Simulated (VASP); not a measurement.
# FeSi: zone-centre modes as displacements

FeSi, cubic, space group P2₁3 (No. 198); a = 4.508 Å. Drawn are three of the zone-centre modes. The arrows give direction and relative size of each atom's displacement. Modes computed with LDA+U in VASP (6 × 6 × 6 k-points), at the computed lattice constants.

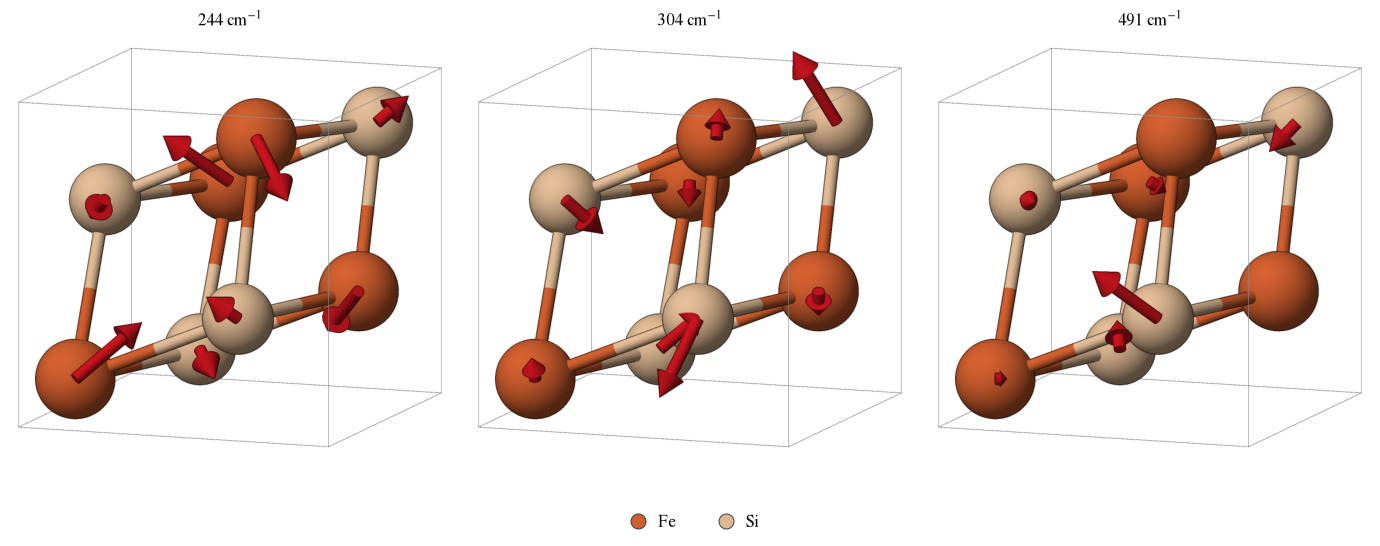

- The mode at 244 cm⁻¹: Fe has 90 % of the kinetic energy.
- The mode at 304 cm⁻¹ is threefold, so the motion can also point elsewhere; in it Si has 76 % of the kinetic energy.
- The mode at 491 cm⁻¹ is threefold, so the motion can also point elsewhere; in it Si has 87 % of the kinetic energy.

The run is spin-polarised.

The run (VASP, finite displacements, LDA+U, spin-polarised, FeSi, 8 atoms, k-mesh 6×6×6, cutoff 450 eV) took 17 min on 8 MPI ranks of Intel Xeon Platinum 8488C (Sapphire Rapids), shared host.
